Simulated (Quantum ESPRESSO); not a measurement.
# Which axis? Three views of PrCoSi

PrCoSi in the tetragonal space group P4/nmm; a = 4.004 Å and c = 7.272 Å. Cell and atoms were relaxed with PBE in Quantum ESPRESSO.

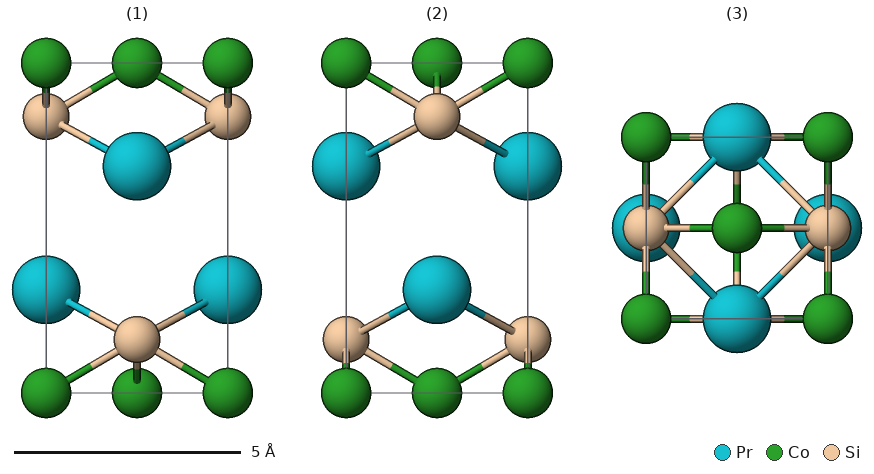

## Read from the plot

1. Which panel looks down c?

## Answers

1. Panel (3). Down c the outline of a tetragonal cell is a square, 4.00 Å on a side. The other two show rectangles of 4.00 by 7.27 Å.

Atoms that lie behind one another merge in such a view: the 18 balls drawn show at 12 places down a, 12 places down b and 9 places down c.

The structure is taken as given: this run doesn't tell whether it is the form that the compound takes at room conditions.

Cost of the run (Quantum ESPRESSO's pw.x, cell relaxation, PBE, spin-polarised, PrCoSi, 6 atoms, k-mesh 6×6×4, cutoff 1306.1 eV): 15 min of wall time on 8 MPI ranks of Intel Xeon 6975P-C (Granite Rapids), shared host.

[This study's Quantum ESPRESSO runs used version 7.5.]
